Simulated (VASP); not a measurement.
# Majority and minority states of Sr₃Sc₂Fe₂As₂O₅

Sr₃Sc₂Fe₂As₂O₅ (space group I4/mmm, No. 139); a = 4.087 Å and c = 27.451 Å. Calculated in VASP with the r²SCAN functional (10 × 10 × 10 k-points). Moments: Fe 3.2 μB, all in one direction. Other orders can lie lower. The curves are smoothed (Gaussian, σ = 0.1 eV). Projections count the spheres around the atoms.

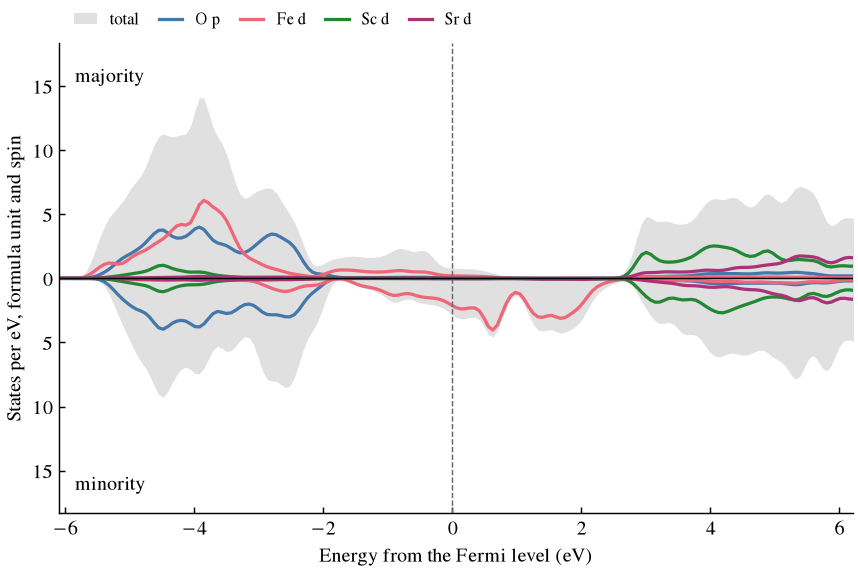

Filled majority states outnumber filled minority ones by 7.02 per formula unit: that is the net spin moment in μB. At the Fermi level the two spins have 0.79 (majority) and 2.8 (minority) states per eV and formula unit. Minority states prevail there. Averaged over filled and empty states, the Fe d states of the two spins are centred at −3.4 and 0.6 eV, an exchange splitting of 4.0 eV. Another magnetic order would change the states at the Fermi level.

Cost of the run (VASP, SCF and DOS, r2SCAN, spin-polarised, Sr3Sc2Fe2As2O5, 14 atoms, k-mesh 10×10×10, cutoff 520 eV): 28 min of wall time on 8 MPI ranks of Intel Xeon 6975P-C (Granite Rapids), shared host.
